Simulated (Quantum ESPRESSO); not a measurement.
# Monolayer T-CdI2, strain +3 %: surface electronic structure

How far below the vacuum do the levels of monolayer T-CdI2, strain +3 % lie, and where along the normal do they sit? Spin–orbit coupling is left out of the bands unless a step names it.

Program: Quantum ESPRESSO 7.5. Level of theory: DFT, PBEsol, plane waves, ultrasoft GBRV pseudopotentials, scalar-relativistic. Results are calculated unless marked as measured.

## (1) Starting point

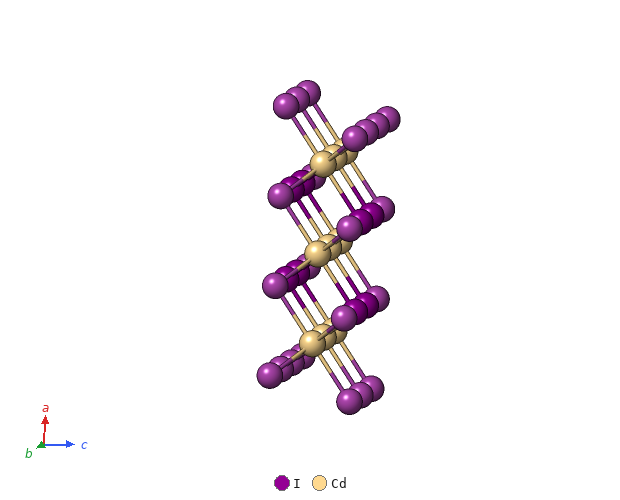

The starting structure, seen from the side, with the c axis across the page (iodine purple, cadmium orange). 2×2×1 cells are drawn. Some periodic images of atoms are drawn too.

The cell holds 3 atoms: 2 I and 1 Cd. Its edges and angles: a = 4.371 Å, b = 4.371 Å, c = 18.419 Å, α = 90.0°, β = 90.0°, γ = 120.0°. It derives from CdI2. How the cell was made: sheets cut from a layered crystal; 1 sheet; biaxial strain (%): 3. Regions: L1, 1 atom (1 I); L2, 1 atom (1 Cd); L3, 1 atom (1 I). Vacuum lies along c.

## (2) Self-consistent run

The self-consistent run comes first.

scf.in reads:

```
&control
  calculation = 'scf'
  prefix = 'pes'
  outdir = './tmp'
  pseudo_dir = './pp'
  tprnfor = .true.
/
&system
  ibrav = 0
  nat = 3
  ntyp = 2
  ecutwfc = 40.0
  ecutrho = 200.0
  occupations = 'smearing'
  nbnd = 21
  smearing = 'fd'
  degauss = 0.00147
/
&electrons
  conv_thr = 1.8e-08
  mixing_beta = 0.3
  electron_maxstep = 120
  mixing_mode = 'local-TF'
/
ATOMIC_SPECIES
I 126.9045 i_pbesol_v1.uspp.F.UPF
Cd 112.4140 cd_pbesol_v1.uspp.F.UPF
CELL_PARAMETERS angstrom
 4.371320190 0.000000000 0.000000000
 -2.185660090 3.785672570 0.000000000
 0.000000000 0.000000000 18.418527020
ATOMIC_POSITIONS crystal
I 0.333333330 0.666666670 0.588472060
Cd 0.000000000 0.000000000 0.500000000
I 0.666666670 0.333333330 0.411527940
K_POINTS automatic
6 6 1 0 0 0
```

Run with:

```console
OMP_NUM_THREADS=1 mpirun -n 8 pw.x -nk 4 -in scf.in > scf.out
```

Log:

```text
Program PWSCF v.7.5 starts

     This program is part of the open-source Quantum ESPRESSO suite
     for quantum simulation of materials; please cite
         "P. Giannozzi et al., J. Phys.:Condens. Matter 21 395502 (2009);
         "P. Giannozzi et al., J. Phys.:Condens. Matter 29 465901 (2017);
         "P. Giannozzi et al., J. Chem. Phys. 152 154105 (2020);
          URL
     in publications or presentations arising from this work. More details at

     Parallel version (MPI & OpenMP), running on       8 processor cores
     Number of MPI processes:                 8
     Threads/MPI process:                     1

     MPI processes distributed on     1 nodes
     129309 MiB available memory on the printing compute node when the environment starts

     Current dimensions of program PWSCF are:
     Max number of different atomic species (ntypx) = 10
     Max number of k-points (npk) =  40000
     Max angular momentum in pseudopotentials (lmaxx) =  4
     Message from routine setup:
     using ibrav=0 with symmetry is DISCOURAGED, use correct ibrav instead

     K-points division:     npool     =       4
     R & G space division:  proc/nbgrp/npool/nimage =       2
     Subspace diagonalization in iterative solution of the eigenvalue problem:
     a serial algorithm will be used

     Parallelization info
     --------------------
     sticks:   dense  smooth     PW     G-vecs:    dense   smooth      PW
     Min         477     372    105                49154    35152    5495
     Max         478     373    106                49157    35177    5506
     Sum         955     745    211                98311    70329   11001

     Using Slab Decomposition

     bravais-lattice index     =            0
     lattice parameter (alat)  =       8.2606  a.u.
     unit-cell volume          =    2056.8715 (a.u.)^3
     number of atoms/cell      =            3
     number of atomic types    =            2
     number of electrons       =        26.00
     number of Kohn-Sham states=           21
     kinetic-energy cutoff     =      40.0000  Ry
     charge density cutoff     =     200.0000  Ry
     scf convergence threshold =      1.8E-08
     mixing beta               =       0.3000
     number of iterations used =            8  local-TF  mixing
     Exchange-correlation= SLA  PW   PSX  PSC
                           (   1   4  10   8   0   0   0)

     celldm(1)=   8.260598  celldm(2)=   0.000000  celldm(3)=   0.000000
     celldm(4)=   0.000000  celldm(5)=   0.000000  celldm(6)=   0.000000

     crystal axes: (cart. coord. in units of alat)
               a(1) = (   1.000000   0.000000   0.000000 )
               a(2) = (  -0.500000   0.866025   0.000000 )
               a(3) = (   0.000000   0.000000   4.213493 )

     reciprocal axes: (cart. coord. in units 2 pi/alat)
               b(1) = (  1.000000  0.577351 -0.000000 )
               b(2) = (  0.000000  1.154701  0.000000 )
               b(3) = (  0.000000 -0.000000  0.237333 )

     PseudoPot. # 1 for I  read from file:
     ./pp/i_pbesol_v1.uspp.F.UPF
     Pseudo is Ultrasoft + core correction, Zval =  7.0
     Generated by new atomic code, or converted to UPF format
     Using radial grid of  893 points,  6 beta functions with:
                l(1) =   0
                l(2) =   0
                l(3) =   1
                l(4) =   1
                l(5) =   2
                l(6) =   2
     Q(r) pseudized with  8 coefficients,  rinner =    1.500   1.500   1.500
                                                       1.500   1.500

     PseudoPot. # 2 for Cd read from file:
     ./pp/cd_pbesol_v1.uspp.F.UPF
     Pseudo is Ultrasoft + core correction, Zval = 12.0
     Generated by new atomic code, or converted to UPF format
     Using radial grid of  889 points,  6 beta functions with:
                l(1) =   0
                l(2) =   0
                l(3) =   1
                l(4) =   1
                l(5) =   2
                l(6) =   2
     Q(r) pseudized with  6 coefficients,  rinner =    1.000   1.000   1.000
                                                       1.000   1.000

     atomic species   valence    mass     pseudopotential
     I                 7.00   126.90450     I ( 1.00)
     Cd               12.00   112.41400     Cd( 1.00)

     12 Sym. Ops., with inversion, found

   Cartesian axes

     site n.     atom                  positions (alat units)
         1        I      tau(   1) = (  -0.0000000   0.5773500   2.4795229  )
         2        Cd     tau(   2) = (   0.0000000   0.0000000   2.1067465  )
         3        I      tau(   3) = (   0.5000000   0.2886750   1.7339701  )

     number of k points=     7  Fermi-Dirac smearing, width (Ry)=  0.0015
                       cart. coord. in units 2pi/alat
        k(    1) = (   0.0000000   0.0000000   0.0000000), wk =   0.0555556
        k(    2) = (   0.0000000   0.1924502   0.0000000), wk =   0.3333333
        k(    3) = (   0.0000000   0.3849004   0.0000000), wk =   0.3333333
        k(    4) = (   0.0000000  -0.5773505   0.0000000), wk =   0.1666667
        k(    5) = (   0.1666667   0.2886753   0.0000000), wk =   0.3333333
        k(    6) = (   0.1666667   0.4811254   0.0000000), wk =   0.6666667
        k(    7) = (   0.3333333   0.5773505   0.0000000), wk =   0.1111111

     Dense  grid:    98311 G-vectors     FFT dimensions: (  40,  40, 160)

     Smooth grid:    70329 G-vectors     FFT dimensions: (  36,  36, 144)

     Estimated max dynamical RAM per process >      76.75 MB

     Estimated total dynamical RAM >     541.97 MB

     Check: negative core charge=   -0.000002

     Initial potential from superposition of free atoms

     starting charge      25.4998, renormalised to      26.0000

     negative rho (up, down):  2.147E-02 0.000E+00
     Starting wfcs are   17 randomized atomic wfcs +    4 random wfcs

     total cpu time spent up to now is        1.4 secs

     per-process dynamical memory:    43.1 Mb

     Self-consistent Calculation

     iteration #  1     ecut=    40.00 Ry     beta= 0.30
     Davidson diagonalization with overlap
     ethr =  1.00E-02,  avg # of iterations =  8.9

     Threshold (ethr) on eigenvalues was too large:
     Diagonalizing with lowered threshold

     Davidson diagonalization with overlap
     ethr =  1.01E-04,  avg # of iterations =  7.0

     negative rho (up, down):  2.092E-02 0.000E+00

     total cpu time spent up to now is        2.5 secs

     total energy              =    -244.86404716 Ry
     estimated scf accuracy    <       0.02848808 Ry

     iteration #  2     ecut=    40.00 Ry     beta= 0.30
     Davidson diagonalization with overlap
     ethr =  1.10E-04,  avg # of iterations =  1.0

     negative rho (up, down):  2.017E-02 0.000E+00

     total cpu time spent up to now is        3.2 secs

     total energy              =    -244.85615974 Ry
     estimated scf accuracy    <       0.01800407 Ry

     iteration #  3     ecut=    40.00 Ry     beta= 0.30
     Davidson diagonalization with overlap
     ethr =  6.92E-05,  avg # of iterations =  2.0

     negative rho (up, down):  2.067E-02 0.000E+00

     total cpu time spent up to now is        3.8 secs

     total energy              =    -244.85909392 Ry
     estimated scf accuracy    <       0.00047952 Ry

     iteration #  4     ecut=    40.00 Ry     beta= 0.30
     Davidson diagonalization with overlap
     ethr =  1.84E-06,  avg # of iterations =  6.4

     negative rho (up, down):  2.130E-02 0.000E+00

     total cpu time spent up to now is        4.6 secs

     total energy              =    -244.85909520 Ry
     estimated scf accuracy    <       0.00017109 Ry

     iteration #  5     ecut=    40.00 Ry     beta= 0.30
     Davidson diagonalization with overlap
     ethr =  6.58E-07,  avg # of iterations =  2.0

     negative rho (up, down):  2.123E-02 0.000E+00

     total cpu time spent up to now is        5.3 secs

     total energy              =    -244.85911541 Ry
     estimated scf accuracy    <       0.00002845 Ry

     iteration #  6     ecut=    40.00 Ry     beta= 0.30
     Davidson diagonalization with overlap
     ethr =  1.09E-07,  avg # of iterations =  2.4

     negative rho (up, down):  2.098E-02 0.000E+00

     total cpu time spent up to now is        6.0 secs

     total energy              =    -244.85911772 Ry
     estimated scf accuracy    <       0.00001555 Ry

     iteration #  7     ecut=    40.00 Ry     beta= 0.30
     Davidson diagonalization with overlap
     ethr =  5.98E-08,  avg # of iterations =  2.3

     negative rho (up, down):  2.100E-02 0.000E+00

     total cpu time spent up to now is        6.6 secs

     total energy              =    -244.85912067 Ry
     estimated scf accuracy    <       0.00000563 Ry

     iteration #  8     ecut=    40.00 Ry     beta= 0.30
     Davidson diagonalization with overlap
     ethr =  2.17E-08,  avg # of iterations =  2.3

     negative rho (up, down):  2.133E-02 0.000E+00

     total cpu time spent up to now is        7.3 secs

     total energy              =    -244.85911870 Ry
     estimated scf accuracy    <       0.00000487 Ry

     iteration #  9     ecut=    40.00 Ry     beta= 0.30
     Davidson diagonalization with overlap
     ethr =  1.87E-08,  avg # of iterations =  2.0

     negative rho (up, down):  2.125E-02 0.000E+00

     total cpu time spent up to now is        7.9 secs

     total energy              =    -244.85911939 Ry
     estimated scf accuracy    <       0.00000045 Ry

     iteration # 10     ecut=    40.00 Ry     beta= 0.30
     Davidson diagonalization with overlap
     ethr =  1.73E-09,  avg # of iterations =  4.3

     negative rho (up, down):  2.126E-02 0.000E+00

     total cpu time spent up to now is        8.6 secs

     total energy              =    -244.85911946 Ry
     estimated scf accuracy    <       0.00000022 Ry

     iteration # 11     ecut=    40.00 Ry     beta= 0.30
     Davidson diagonalization with overlap
     ethr =  8.51E-10,  avg # of iterations =  2.0

     negative rho (up, down):  2.125E-02 0.000E+00

     total cpu time spent up to now is        9.1 secs

     End of self-consistent calculation

          k = 0.0000 0.0000 0.0000 (  8801 PWs)   bands (ev):

   -14.7029 -14.1313 -10.2478 -10.2478 -10.1108 -10.0425 -10.0425  -5.8773
    -3.4019  -3.2338  -3.2338  -2.9511  -2.9511  -0.1512   1.4284   2.9485
     3.1653   3.1653   3.1895   4.0178   5.1433

          k = 0.0000 0.1925 0.0000 (  8797 PWs)   bands (ev):

   -14.5900 -14.1187 -10.2303 -10.1818 -10.0895 -10.0483 -10.0383  -5.9286
    -4.1308  -3.5918  -3.4974  -3.3053  -2.9036   0.3443   2.0811   2.8239
     3.3280   3.4661   3.5975   4.4990   4.7973

          k = 0.0000 0.3849 0.0000 (  8770 PWs)   bands (ev):

   -14.3355 -14.1021 -10.2100 -10.1146 -10.0394 -10.0123  -9.9818  -6.2929
    -5.1592  -4.0921  -4.0879  -3.1745  -2.9635   0.0067   2.3156   3.5049
     3.9874   4.0992   4.3468   4.6287   5.1023

          k = 0.0000-0.5774 0.0000 (  8798 PWs)   bands (ev):

   -14.1501 -14.1395 -10.2074 -10.1250 -10.0236  -9.9903  -9.8831  -6.5956
    -5.5689  -4.2972  -4.1391  -3.1439  -3.0078  -0.3281   2.2683   3.6491
     3.8259   4.1435   5.3588   5.3615   5.6229

          k = 0.1667 0.2887 0.0000 (  8792 PWs)   bands (ev):

   -14.4058 -14.1028 -10.2021 -10.1018 -10.0654 -10.0298 -10.0207  -6.1355
    -4.7319  -4.4949  -3.6144  -3.3360  -3.0770   0.4378   2.8758   3.0178
     3.5578   3.9730   4.2303   4.6401   4.8732

          k = 0.1667 0.4811 0.0000 (  8768 PWs)   bands (ev):

   -14.1893 -14.1019 -10.1653 -10.0977 -10.0313 -10.0031  -9.9374  -6.4916
    -5.3338  -4.7088  -4.1847  -3.3448  -3.0705   0.1895   3.0434   3.5428
     4.0084   4.2379   4.8136   5.3987   5.5894

          k = 0.3333 0.5774 0.0000 (  8784 PWs)   bands (ev):

   -14.1078 -14.1078 -10.0774 -10.0774 -10.0174 -10.0013 -10.0013  -6.5323
    -5.1066  -5.1066  -4.6751  -3.2502  -3.2502   0.4145   3.5926   3.5926
     4.7073   4.8028   5.3619   5.3619   5.4082

     the Fermi energy is    -1.9493 ev

!    total energy              =    -244.85911950 Ry
     estimated scf accuracy    <       0.00000001 Ry
     smearing contrib. (-TS)   =       0.00000000 Ry
     internal energy E=F+TS    =    -244.85911950 Ry

     The total energy is F=E-TS. E is the sum of the following terms:
     one-electron contribution =    -506.58829220 Ry
     hartree contribution      =     263.42956881 Ry
     xc contribution           =    -134.77762531 Ry
     ewald contribution        =     133.07722919 Ry

     convergence has been achieved in  11 iterations

     negative rho (up, down):  2.125E-02 0.000E+00

     Forces acting on atoms (cartesian axes, Ry/au):

     atom    1 type  1   force =     0.00000000   -0.00000000    0.00177681
     atom    2 type  2   force =     0.00000000    0.00000000    0.00000000
     atom    3 type  1   force =     0.00000000   -0.00000000   -0.00177681

     Total force =     0.002513     Total SCF correction =     0.000171

     XML data file, charge density, pseudopotentials, collected wavefunctions

     Called by init_run:

     Called by electrons:

     Called by c_bands:

     Called by *egterg:

     Called by h_psi:
                                        0.00s GPU  (     106 calls)

     General routines

     Parallel routines

=------------------------------------------------------------------------------=
   JOB DONE.
=------------------------------------------------------------------------------=
```

It took 10 s on 8 MPI ranks of AMD EPYC 7B13 (Zen 3), shared host; 79 s of CPU time.

This step gave:

```
free energy       : -3331.4780 eV
Fermi energy      : -1.949 eV
gap on the k-mesh : 2.575 eV
```

## (3) Planar potential and vacuum level

pp.x writes the bare plus Hartree potential and average.x takes its planar mean, whose flat part in the vacuum is the vacuum level.

pp.in reads:

```
&inputpp
  prefix = 'pes'
  outdir = './tmp'
  filplot = 'v.dat'
  plot_num = 11
/
```

average.in reads:

```
1
v.dat
1.0
400
3
3.779
```

Run with:

```console
OMP_NUM_THREADS=1 pp.x -in pp.in > pp.out
OMP_NUM_THREADS=1 average.x < average.in > average.out
```

Log:

```text
[banner, memory and clock lines left out]
Program POST-PROC v.7.5 starts

          URL

     ./tmp/pes.save/

     IMPORTANT: XC functional enforced from input :
     Exchange-correlation= PBESOL
                           (   1   4  10   8   0   0   0)
     Any further DFT definition will be discarded
     Please, verify this is what you really want

     G-vector sticks info

     Check: negative core charge=   -0.000002

     negative rho (up, down):  2.125E-02 0.000E+00

     Calling punch_plot, plot_num =  11
     Writing data to file  v.dat
     Message from routine chdens:
     namelist plot not found or invalid, exiting
```

Elapsed: 3.9 s, on 1 MPI rank.

This step gave:

```
ionisation potential, upper face                                    : 6.523 eV
upper vacuum level less the lowest empty level (Kohn–Sham affinity) : 3.948 eV
ionisation potential, lower face                                    : 6.523 eV
```

From the valence-band maximum. Table of planar mean, electrostatic potential by z:

| z (Å) | planar mean, electrostatic potential (eV) |
| --- | --- |
| 0 | 6.52 |
| 1 | 6.52 |
| 2 | 6.52 |
| 3 | 6.52 |
| 4 | 6.52 |
| 5 | 6.50 |
| 6 | 6.07 |
| 7 | -2.09 |
| 8 | -6.07 |
| 9 | -2.97 |
| 10 | -1.72 |
| 11 | -8.32 |
| 12 | 4.95 |
| 13 | 6.44 |
| 14 | 6.52 |
| 15 | 6.52 |
| 16 | 6.52 |
| 17 | 6.52 |
| 18 | 6.52 |

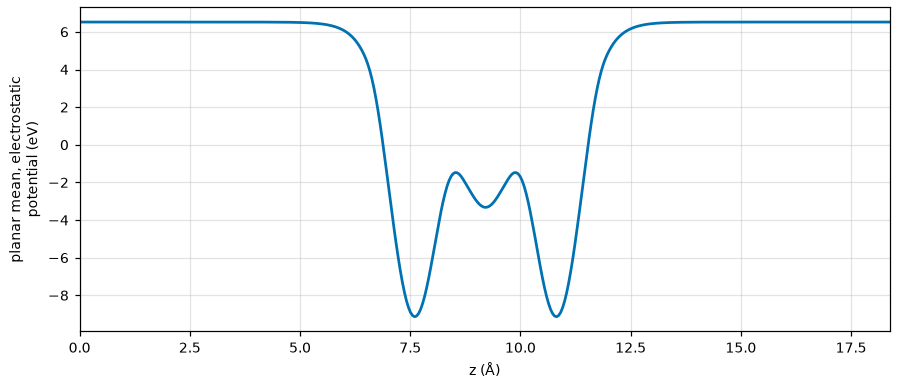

Planar mean, electrostatic potential, plotted against z.

(Part 1 of 2 ends here.)

[Logs are printed without paths, hosts, clocks, repeated set-up lines and the standing remarks that a program may print on its own settings, such as how far it seeks lower states.]

[Hosts, paths, dates, database ids (printed as entryN), source tags and the programs' standing remarks are cut or masked in the printed files.]

[Maps of the electrostatic potential energy from the unnamed code leave out the sawtooth potential of an applied field or a dipole correction, so their vacuum need not be flat; work functions include it.]
